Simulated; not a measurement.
# Al₂P (doublet): wB97M-V, B2PLYP, RPA-PBE over vertical spin and charge gaps and displaced geometries, cc-pVDZ

How well do these functionals follow the top wave-function level for Al₂P (doublet) over vertical spin and charge gaps and displaced geometries?

The runs use an electronic-structure code, Gaussian basis; cc-pVDZ, all electrons in the functionals, frozen cores in the correlation of double hybrids and RPA.

To be run: wB97M-V, B2PLYP, RPA-PBE, at charge 0, doublet; charge 0, quartet; charge 1, singlet; charge 1, triplet; displaced geometry v1; displaced geometry v2.

27 further runs of the same task are left out: 6 for a known fault of the program, 7 that didn't finish, 14 set aside as unsound or not needed. Runs told in other sessions of the task aren't counted.

### 1 The geometry

The geometry is a PBE0/def2-TZVP stationary point (not a proven minimum).

3 atoms, charge 0, spin multiplicity 2.

Atoms are counted from 1 here; the program's logs count them from 0.

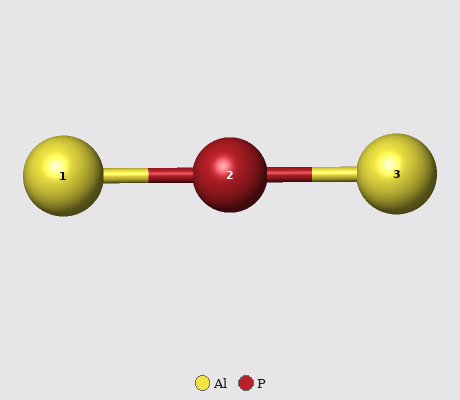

The geometry (aluminium yellow, phosphorus red); atoms are numbered from 1 in the order of the file.

No dispersion term is added; wB97M-V holds VV10 nonlocal correlation.

The geometry shown and the zero of energy belong to the point charge 0, doublet. The yardstick, UCCSD(T), and other wave-function levels (R restricted, U unrestricted, valence and pair active spaces) come from earlier runs.

### 2 wB97M-V, charge 0, doublet

in.yaml

```yaml
crystal:
  periodic: [false, false, false]
  atoms:
    - {symbol: Al, position_ang: [0.000000, 0.000000, 2.199700]}
    - {symbol: P, position_ang: [0.000000, 0.000000, 0.000000]}
    - {symbol: Al, position_ang: [0.000000, 0.000000, -2.199700]}
basis:
  gaussian: {orbitals: cc-pVDZ}
magnetization: {spin_polarized: true, initial_magnetization: 1}
hamiltonian: {xc: {name: wB97M-V}}
output: {forces: true, orbitals: {seedname: orbitals}}
```

Started as:

```console
$ dft run in.yaml --threads 1 --pin off --events-out ev --progress --plain --max-ram 2393MiB
```

The log of the run, cut to the lines that bear on the results:

```text
Functional definition: wB97M-V
  name "wB97M-V"
  cite "Mardirossian & Head-Gordon, J. Chem. Phys. 144, 214110 (2016) doi:10.1063/1.4952647"
  cite "Becke, J. Chem. Phys. 107, 8554 (1997) doi:10.1063/1.475007"
  cite "Vydrov & Van Voorhis, J. Chem. Phys. 133, 244103 (2010) doi:10.1063/1.3521275"
  # Of w^i u^j: cxij and so on, Table III.
[...]
  gx(w, u) = 1 - cx + cx01*u + cx10*w
  gss(w, u) = css00 + css04*u^4 + css10*w + css20*w^2 + css43*w^4*u^3
  gos(w, u) = cos00 + cos10*w + (cos20 + cos21*u)*w^2 + (cos60 + cos61*u)*w^6
[...]
      + integral(e_c_pw_mod_opposite_spin*gos(b97_w_opposite, b97_u_opposite)) + vv10(b, c)
556 factors; integrals over basis functions are off by at most 7.0e-4 eV
182 factors; integrals over basis functions are off by at most 2.4e-5 eV
[...]
mean field -22479.77284841 eV, -826.1164148416 hartree, gradient 1.2e-5 eV, S^2 0.761419; 2 other end points of the search recorded, 0 dependent functions left out
[...]
reference -22479.77288618 eV, -826.1164162297 hartree; 21, 20 occupied and 33, 34 virtual orbitals, 556 factors
Total energy: -22479.77288618 eV, -826.1164162297 hartree
Atom 0 at     0.000000     0.000000     2.199700 Å, force    -0.000000     0.000000     0.378391 eV/Å
Atom 1 at     0.000000     0.000000     0.000000 Å, force     0.000000    -0.000000     0.000000 eV/Å
Atom 2 at     0.000000     0.000000    -2.199700 Å, force     0.000000    -0.000000    -0.378391 eV/Å
Dipole moment:    -0.000000    -0.000000     0.000000 e Å
```

It took 21 s on 1 thread of Arm Neoverse V1, shared host; peak memory 0.25 GiB.

From the report: ⟨S²⟩ of the determinant 0.761 (pure doublet: 0.75).

### 3 wB97M-V, charge 0, quartet

Changes to in.yaml since step 2:

```diff
@@ -8,4 +8,4 @@
   gaussian: {orbitals: cc-pVDZ}
-magnetization: {spin_polarized: true, initial_magnetization: 1}
+magnetization: {spin_polarized: true, initial_magnetization: 3}
 hamiltonian: {xc: {name: wB97M-V}}
-output: {forces: true, orbitals: {seedname: orbitals}}
+output: {orbitals: {seedname: orbitals}}
```

Launched as before.

The log of the run, cut to the lines that bear on the results:

```text
Functional definition: wB97M-V
  name "wB97M-V"
  cite "Mardirossian & Head-Gordon, J. Chem. Phys. 144, 214110 (2016) doi:10.1063/1.4952647"
  cite "Becke, J. Chem. Phys. 107, 8554 (1997) doi:10.1063/1.475007"
  cite "Vydrov & Van Voorhis, J. Chem. Phys. 133, 244103 (2010) doi:10.1063/1.3521275"
  # Of w^i u^j: cxij and so on, Table III.
[...]
  gx(w, u) = 1 - cx + cx01*u + cx10*w
  gss(w, u) = css00 + css04*u^4 + css10*w + css20*w^2 + css43*w^4*u^3
  gos(w, u) = cos00 + cos10*w + (cos20 + cos21*u)*w^2 + (cos60 + cos61*u)*w^6
[...]
      + integral(e_c_pw_mod_opposite_spin*gos(b97_w_opposite, b97_u_opposite)) + vv10(b, c)
556 factors; integrals over basis functions are off by at most 7.0e-4 eV
182 factors; integrals over basis functions are off by at most 2.4e-5 eV
[...]
mean field -22477.25039257 eV, -826.0237162995 hartree, gradient 4.9e-6 eV, S^2 3.757169; 7 other end points of the search recorded, 0 dependent functions left out
reference -22477.25042809 eV, -826.0237176049 hartree; 22, 19 occupied and 32, 35 virtual orbitals, 556 factors
Total energy: -22477.25042809 eV, -826.0237176049 hartree
```

Run time: 49 s. Hardware: 1 thread of Arm Neoverse V1, shared host; peak memory 0.25 GiB.

From the report: ⟨S²⟩ of the determinant 3.757 (pure quartet: 3.75).

From charge 0, doublet: +243.4 kJ/mol.

### 4 wB97M-V, charge 1, singlet

Changes to in.yaml since step 3:

```diff
@@ -8,3 +8,4 @@
   gaussian: {orbitals: cc-pVDZ}
-magnetization: {spin_polarized: true, initial_magnetization: 3}
+total_charge: 1
+magnetization: {spin_polarized: true, initial_magnetization: 0}
 hamiltonian: {xc: {name: wB97M-V}}
```

The command is unchanged.

The log of the run, cut to the lines that bear on the results:

```text
Functional definition: wB97M-V
  name "wB97M-V"
  cite "Mardirossian & Head-Gordon, J. Chem. Phys. 144, 214110 (2016) doi:10.1063/1.4952647"
  cite "Becke, J. Chem. Phys. 107, 8554 (1997) doi:10.1063/1.475007"
  cite "Vydrov & Van Voorhis, J. Chem. Phys. 133, 244103 (2010) doi:10.1063/1.3521275"
  # Of w^i u^j: cxij and so on, Table III.
[...]
  gx(w, u) = 1 - cx + cx01*u + cx10*w
  gss(w, u) = css00 + css04*u^4 + css10*w + css20*w^2 + css43*w^4*u^3
  gos(w, u) = cos00 + cos10*w + (cos20 + cos21*u)*w^2 + (cos60 + cos61*u)*w^6
[...]
      + integral(e_c_pw_mod_opposite_spin*gos(b97_w_opposite, b97_u_opposite)) + vv10(b, c)
556 factors; integrals over basis functions are off by at most 7.0e-4 eV
182 factors; integrals over basis functions are off by at most 2.4e-5 eV
[...]
mean field -22472.11272887 eV, -825.8349106410 hartree, gradient 6.4e-7 eV, S^2 1.021925; 8 other end points of the search recorded, 0 dependent functions left out
reference -22472.11276949 eV, -825.8349121336 hartree; 20, 20 occupied and 34, 34 virtual orbitals, 556 factors
Total energy: -22472.11276949 eV, -825.8349121336 hartree
```

Run time: 69 s. Hardware: 1 thread of Arm Neoverse V1, shared host; peak memory 0.26 GiB.

From the report: ⟨S²⟩ of the determinant 1.022 (pure singlet: 0.00). The determinant of wB97M-V (⟨S²⟩ 1.02) is far from a pure spin state, so its energy mixes those of several spin states; that is harmless only where they are near-degenerate.

From charge 0, doublet: +739.1 kJ/mol.

### 5 wB97M-V, charge 1, triplet

Changes to in.yaml since step 4:

```diff
@@ -9,4 +9,4 @@
 total_charge: 1
-magnetization: {spin_polarized: true, initial_magnetization: 0}
+magnetization: {spin_polarized: true, initial_magnetization: 2}
 hamiltonian: {xc: {name: wB97M-V}}
-output: {orbitals: {seedname: orbitals}}
+output: {forces: true, orbitals: {seedname: orbitals}}
```

Launched as before.

The log of the run, cut to the lines that bear on the results:

```text
Functional definition: wB97M-V
  name "wB97M-V"
  cite "Mardirossian & Head-Gordon, J. Chem. Phys. 144, 214110 (2016) doi:10.1063/1.4952647"
  cite "Becke, J. Chem. Phys. 107, 8554 (1997) doi:10.1063/1.475007"
  cite "Vydrov & Van Voorhis, J. Chem. Phys. 133, 244103 (2010) doi:10.1063/1.3521275"
  # Of w^i u^j: cxij and so on, Table III.
[...]
  gx(w, u) = 1 - cx + cx01*u + cx10*w
  gss(w, u) = css00 + css04*u^4 + css10*w + css20*w^2 + css43*w^4*u^3
  gos(w, u) = cos00 + cos10*w + (cos20 + cos21*u)*w^2 + (cos60 + cos61*u)*w^6
[...]
      + integral(e_c_pw_mod_opposite_spin*gos(b97_w_opposite, b97_u_opposite)) + vv10(b, c)
556 factors; integrals over basis functions are off by at most 7.0e-4 eV
182 factors; integrals over basis functions are off by at most 2.4e-5 eV
[...]
mean field -22472.19980451 eV, -825.8381106115 hartree, gradient 1.8e-5 eV, S^2 2.012867; 6 other end points of the search recorded, 0 dependent functions left out
[...]
reference -22472.19984511 eV, -825.8381121038 hartree; 21, 19 occupied and 33, 35 virtual orbitals, 556 factors
Total energy: -22472.19984511 eV, -825.8381121038 hartree
Atom 0 at     0.000000     0.000000     2.199700 Å, force    -0.000000    -0.000000     2.291886 eV/Å
Atom 1 at     0.000000     0.000000     0.000000 Å, force     0.000000     0.000000     0.000000 eV/Å
Atom 2 at     0.000000     0.000000    -2.199700 Å, force     0.000000     0.000000    -2.291886 eV/Å
Dipole moment:    -0.000000     0.000000     0.000000 e Å
```

Run time: 26 s. Hardware: 1 thread of Arm Neoverse V1, shared host; peak memory 0.26 GiB.

From the report: ⟨S²⟩ of the determinant 2.013 (pure triplet: 2.00).

From charge 0, doublet: +730.7 kJ/mol.

### 6 wB97M-V, displaced geometry v1

in.yaml

```yaml
crystal:
  periodic: [false, false, false]
  atoms:
    - {symbol: Al, position_ang: [-0.015433, -0.009008, 2.221340]}
    - {symbol: P, position_ang: [-0.016266, -0.025151, 0.010487]}
    - {symbol: Al, position_ang: [0.031698, 0.034159, -2.231827]}
basis:
  gaussian: {orbitals: cc-pVDZ}
magnetization: {spin_polarized: true, initial_magnetization: 1}
hamiltonian: {xc: {name: wB97M-V}}
output: {orbitals: {seedname: orbitals}}
```

The command is unchanged.

The log of the run, cut to the lines that bear on the results:

```text
Functional definition: wB97M-V
  name "wB97M-V"
  cite "Mardirossian & Head-Gordon, J. Chem. Phys. 144, 214110 (2016) doi:10.1063/1.4952647"
  cite "Becke, J. Chem. Phys. 107, 8554 (1997) doi:10.1063/1.475007"
  cite "Vydrov & Van Voorhis, J. Chem. Phys. 133, 244103 (2010) doi:10.1063/1.3521275"
  # Of w^i u^j: cxij and so on, Table III.
[...]
  gx(w, u) = 1 - cx + cx01*u + cx10*w
  gss(w, u) = css00 + css04*u^4 + css10*w + css20*w^2 + css43*w^4*u^3
  gos(w, u) = cos00 + cos10*w + (cos20 + cos21*u)*w^2 + (cos60 + cos61*u)*w^6
[...]
      + integral(e_c_pw_mod_opposite_spin*gos(b97_w_opposite, b97_u_opposite)) + vv10(b, c)
556 factors; integrals over basis functions are off by at most 7.0e-4 eV
182 factors; integrals over basis functions are off by at most 2.1e-5 eV
[...]
mean field -22479.78240706 eV, -826.1167661157 hartree, gradient 1.1e-5 eV, S^2 0.761607; 6 other end points of the search recorded, 0 dependent functions left out
reference -22479.78244495 eV, -826.1167675081 hartree; 21, 20 occupied and 33, 34 virtual orbitals, 556 factors
Total energy: -22479.78244495 eV, -826.1167675081 hartree
```

It took 32 s on 1 thread of Arm Neoverse V1, shared host; peak memory 0.25 GiB.

From the report: ⟨S²⟩ of the determinant 0.762 (pure doublet: 0.75).

From charge 0, doublet: -0.9 kJ/mol.

### 7 wB97M-V, displaced geometry v2

in.yaml

```yaml
crystal:
  periodic: [false, false, false]
  atoms:
    - {symbol: Al, position_ang: [0.084376, 0.005225, 2.194698]}
    - {symbol: P, position_ang: [-0.080498, 0.013599, 0.006591]}
    - {symbol: Al, position_ang: [-0.003878, -0.018825, -2.201289]}
basis:
  gaussian: {orbitals: cc-pVDZ}
magnetization: {spin_polarized: true, initial_magnetization: 1}
hamiltonian: {xc: {name: wB97M-V}}
output: {orbitals: {seedname: orbitals}}
```

Same command.

The log of the run, cut to the lines that bear on the results:

```text
Functional definition: wB97M-V
  name "wB97M-V"
  cite "Mardirossian & Head-Gordon, J. Chem. Phys. 144, 214110 (2016) doi:10.1063/1.4952647"
  cite "Becke, J. Chem. Phys. 107, 8554 (1997) doi:10.1063/1.475007"
  cite "Vydrov & Van Voorhis, J. Chem. Phys. 133, 244103 (2010) doi:10.1063/1.3521275"
  # Of w^i u^j: cxij and so on, Table III.
[...]
  gx(w, u) = 1 - cx + cx01*u + cx10*w
  gss(w, u) = css00 + css04*u^4 + css10*w + css20*w^2 + css43*w^4*u^3
  gos(w, u) = cos00 + cos10*w + (cos20 + cos21*u)*w^2 + (cos60 + cos61*u)*w^6
[...]
      + integral(e_c_pw_mod_opposite_spin*gos(b97_w_opposite, b97_u_opposite)) + vv10(b, c)
556 factors; integrals over basis functions are off by at most 7.0e-4 eV
182 factors; integrals over basis functions are off by at most 2.4e-5 eV
[...]
mean field -22479.77659619 eV, -826.1165525702 hartree, gradient 1.4e-5 eV, S^2 0.761485; 6 other end points of the search recorded, 0 dependent functions left out
reference -22479.77663374 eV, -826.1165539502 hartree; 21, 20 occupied and 33, 34 virtual orbitals, 556 factors
Total energy: -22479.77663374 eV, -826.1165539502 hartree
```

Run time: 27 s. Hardware: 1 thread of Arm Neoverse V1, shared host; peak memory 0.25 GiB.

From the report: ⟨S²⟩ of the determinant 0.761 (pure doublet: 0.75).

From charge 0, doublet: -0.4 kJ/mol.

### 8 B2PLYP, charge 0, doublet

in.yaml

```yaml
crystal:
  periodic: [false, false, false]
  atoms:
    - {symbol: Al, position_ang: [0.000000, 0.000000, 2.199700]}
    - {symbol: P, position_ang: [0.000000, 0.000000, 0.000000]}
    - {symbol: Al, position_ang: [0.000000, 0.000000, -2.199700]}
basis:
  gaussian: {orbitals: cc-pVDZ}
magnetization: {spin_polarized: true, initial_magnetization: 1}
hamiltonian: {xc: {name: B2PLYP}}
correlation: {electrons: outside_noble_gas}
```

The command is unchanged.

The log of the run, cut to the lines that bear on the results:

```text
Functional definition: B2PLYP
  name "B2PLYP"
  cite "Grimme, J. Chem. Phys. 124, 034108 (2006) doi:10.1063/1.2148954"
  cite "Becke, Phys. Rev. A 38, 3098 (1988) doi:10.1103/PhysRevA.38.3098"
  cite "Lee, Yang & Parr, Phys. Rev. B 37, 785 (1988) doi:10.1103/PhysRevB.37.785"
[...]
556 factors; integrals over basis functions are off by at most 7.0e-4 eV
[...]
mean field -22469.01682825 eV, -825.7211383917 hartree, gradient 4.1e-6 eV, S^2 0.775451; 9 other end points of the search recorded, 0 dependent functions left out
15 core orbitals not correlated: weight in the atoms' cores, before any rotation towards them, 1.000 or more for the frozen orbitals, at most 0.000 for the correlated occupied ones
reference -22469.01695446 eV, -825.7211430296 hartree; 6, 5 occupied and 33, 34 virtual orbitals, 556 factors
second order -7.81646571 eV of doubles, -0.00000000 eV of singles
Total energy: -22471.12740020 eV, -825.7987004800 hartree
```

Wall time 14 s (1 thread of Arm Neoverse V1, shared host).

From the report: ⟨S²⟩ of the determinant 0.775 (pure doublet: 0.75).

### 9 B2PLYP, charge 0, quartet

Changes to in.yaml since step 8:

```diff
@@ -8,3 +8,3 @@
   gaussian: {orbitals: cc-pVDZ}
-magnetization: {spin_polarized: true, initial_magnetization: 1}
+magnetization: {spin_polarized: true, initial_magnetization: 3}
 hamiltonian: {xc: {name: B2PLYP}}
```

Same command.

The log of the run, cut to the lines that bear on the results:

```text
Functional definition: B2PLYP
  name "B2PLYP"
  cite "Grimme, J. Chem. Phys. 124, 034108 (2006) doi:10.1063/1.2148954"
  cite "Becke, Phys. Rev. A 38, 3098 (1988) doi:10.1103/PhysRevA.38.3098"
  cite "Lee, Yang & Parr, Phys. Rev. B 37, 785 (1988) doi:10.1103/PhysRevB.37.785"
[...]
556 factors; integrals over basis functions are off by at most 7.0e-4 eV
[...]
mean field -22466.92088656 eV, -825.6441139551 hartree, gradient 5.0e-6 eV, S^2 3.759935; 9 other end points of the search recorded, 0 dependent functions left out
15 core orbitals not correlated: weight in the atoms' cores, before any rotation towards them, 1.000 or more for the frozen orbitals, at most 0.000 for the correlated occupied ones
reference -22466.92101258 eV, -825.6441185862 hartree; 7, 4 occupied and 32, 35 virtual orbitals, 556 factors
second order -6.47137468 eV of doubles, -0.00000000 eV of singles
Total energy: -22468.66828374 eV, -825.7083296171 hartree
```

It took 15 s on 1 thread of Arm Neoverse V1, shared host.

From the report: ⟨S²⟩ of the determinant 3.760 (pure quartet: 3.75).

From charge 0, doublet: +237.3 kJ/mol.

### 10 B2PLYP, charge 1, singlet

Changes to in.yaml since step 9:

```diff
@@ -8,3 +8,4 @@
   gaussian: {orbitals: cc-pVDZ}
-magnetization: {spin_polarized: true, initial_magnetization: 3}
+total_charge: 1
+magnetization: {spin_polarized: true, initial_magnetization: 0}
 hamiltonian: {xc: {name: B2PLYP}}
```

Same command.

The log of the run, cut to the lines that bear on the results:

```text
Functional definition: B2PLYP
  name "B2PLYP"
  cite "Grimme, J. Chem. Phys. 124, 034108 (2006) doi:10.1063/1.2148954"
  cite "Becke, Phys. Rev. A 38, 3098 (1988) doi:10.1103/PhysRevA.38.3098"
  cite "Lee, Yang & Parr, Phys. Rev. B 37, 785 (1988) doi:10.1103/PhysRevB.37.785"
[...]
556 factors; integrals over basis functions are off by at most 7.0e-4 eV
[...]
mean field -22461.78765606 eV, -825.4554712138 hartree, gradient 1.6e-6 eV, S^2 1.045410; 14 other end points of the search recorded, 0 dependent functions left out
15 core orbitals not correlated: weight in the atoms' cores, before any rotation towards them, 1.000 or more for the frozen orbitals, at most 0.000 for the correlated occupied ones
reference -22461.78779214 eV, -825.4554762145 hartree; 5, 5 occupied and 34, 34 virtual orbitals, 556 factors
second order -5.96922679 eV of doubles, -0.00000000 eV of singles
Total energy: -22463.39948337 eV, -825.5147047749 hartree
```

Run time: 23 s. Hardware: 1 thread of Arm Neoverse V1, shared host.

From the report: ⟨S²⟩ of the determinant 1.045 (pure singlet: 0.00). The determinant of B2PLYP (⟨S²⟩ 1.05) is far from a pure spin state, so its energy mixes those of several spin states; that is harmless only where they are near-degenerate.

From charge 0, doublet: +745.6 kJ/mol.

### 11 B2PLYP, charge 1, triplet

Changes to in.yaml since step 10:

```diff
@@ -9,3 +9,3 @@
 total_charge: 1
-magnetization: {spin_polarized: true, initial_magnetization: 0}
+magnetization: {spin_polarized: true, initial_magnetization: 2}
 hamiltonian: {xc: {name: B2PLYP}}
```

Same command.

The log of the run, cut to the lines that bear on the results:

```text
Functional definition: B2PLYP
  name "B2PLYP"
  cite "Grimme, J. Chem. Phys. 124, 034108 (2006) doi:10.1063/1.2148954"
  cite "Becke, Phys. Rev. A 38, 3098 (1988) doi:10.1103/PhysRevA.38.3098"
  cite "Lee, Yang & Parr, Phys. Rev. B 37, 785 (1988) doi:10.1103/PhysRevB.37.785"
[...]
556 factors; integrals over basis functions are off by at most 7.0e-4 eV
[...]
mean field -22461.82169288 eV, -825.4567220437 hartree, gradient 1.4e-6 eV, S^2 2.024132; 11 other end points of the search recorded, 0 dependent functions left out
15 core orbitals not correlated: weight in the atoms' cores, before any rotation towards them, 1.000 or more for the frozen orbitals, at most 0.000 for the correlated occupied ones
reference -22461.82182948 eV, -825.4567270637 hartree; 6, 4 occupied and 33, 35 virtual orbitals, 556 factors
second order -6.12493755 eV of doubles, -0.00000000 eV of singles
Total energy: -22463.47556262 eV, -825.5175006356 hartree
```

Run time: 19 s. Hardware: 1 thread of Arm Neoverse V1, shared host.

From the report: ⟨S²⟩ of the determinant 2.024 (pure triplet: 2.00).

From charge 0, doublet: +738.3 kJ/mol.

### 12 B2PLYP, displaced geometry v1

in.yaml

```yaml
crystal:
  periodic: [false, false, false]
  atoms:
    - {symbol: Al, position_ang: [-0.015433, -0.009008, 2.221340]}
    - {symbol: P, position_ang: [-0.016266, -0.025151, 0.010487]}
    - {symbol: Al, position_ang: [0.031698, 0.034159, -2.231827]}
basis:
  gaussian: {orbitals: cc-pVDZ}
magnetization: {spin_polarized: true, initial_magnetization: 1}
hamiltonian: {xc: {name: B2PLYP}}
correlation: {electrons: outside_noble_gas}
```

Launched as before.

The log of the run, cut to the lines that bear on the results:

```text
Functional definition: B2PLYP
  name "B2PLYP"
  cite "Grimme, J. Chem. Phys. 124, 034108 (2006) doi:10.1063/1.2148954"
  cite "Becke, Phys. Rev. A 38, 3098 (1988) doi:10.1103/PhysRevA.38.3098"
  cite "Lee, Yang & Parr, Phys. Rev. B 37, 785 (1988) doi:10.1103/PhysRevB.37.785"
[...]
556 factors; integrals over basis functions are off by at most 7.0e-4 eV
[...]
mean field -22469.02493702 eV, -825.7214363834 hartree, gradient 4.8e-6 eV, S^2 0.776285; 9 other end points of the search recorded, 0 dependent functions left out
15 core orbitals not correlated: weight in the atoms' cores, before any rotation towards them, 1.000 or more for the frozen orbitals, at most 0.000 for the correlated occupied ones
reference -22469.02506360 eV, -825.7214410350 hartree; 6, 5 occupied and 33, 34 virtual orbitals, 556 factors
second order -7.81487923 eV of doubles, -0.00000000 eV of singles
Total energy: -22471.13508099 eV, -825.7989827439 hartree
```

Wall time 18 s (1 thread of Arm Neoverse V1, shared host).

From the report: ⟨S²⟩ of the determinant 0.776 (pure doublet: 0.75).

From charge 0, doublet: -0.7 kJ/mol.

### 13 B2PLYP, displaced geometry v2

in.yaml

```yaml
crystal:
  periodic: [false, false, false]
  atoms:
    - {symbol: Al, position_ang: [0.084376, 0.005225, 2.194698]}
    - {symbol: P, position_ang: [-0.080498, 0.013599, 0.006591]}
    - {symbol: Al, position_ang: [-0.003878, -0.018825, -2.201289]}
basis:
  gaussian: {orbitals: cc-pVDZ}
magnetization: {spin_polarized: true, initial_magnetization: 1}
hamiltonian: {xc: {name: B2PLYP}}
correlation: {electrons: outside_noble_gas}
```

Same command.

The log of the run, cut to the lines that bear on the results:

```text
Functional definition: B2PLYP
  name "B2PLYP"
  cite "Grimme, J. Chem. Phys. 124, 034108 (2006) doi:10.1063/1.2148954"
  cite "Becke, Phys. Rev. A 38, 3098 (1988) doi:10.1103/PhysRevA.38.3098"
  cite "Lee, Yang & Parr, Phys. Rev. B 37, 785 (1988) doi:10.1103/PhysRevB.37.785"
[...]
556 factors; integrals over basis functions are off by at most 7.0e-4 eV
[...]
mean field -22469.02068395 eV, -825.7212800859 hartree, gradient 6.4e-6 eV, S^2 0.775728; 9 other end points of the search recorded, 0 dependent functions left out
15 core orbitals not correlated: weight in the atoms' cores, before any rotation towards them, 1.000 or more for the frozen orbitals, at most 0.000 for the correlated occupied ones
reference -22469.02081004 eV, -825.7212847197 hartree; 6, 5 occupied and 33, 34 virtual orbitals, 556 factors
second order -7.81204171 eV of doubles, -0.00000000 eV of singles
Total energy: -22471.13006130 eV, -825.7987982738 hartree
```

It took 16 s on 1 thread of Arm Neoverse V1, shared host.

From the report: ⟨S²⟩ of the determinant 0.776 (pure doublet: 0.75).

From charge 0, doublet: -0.3 kJ/mol.

[end of part 1 of 2]
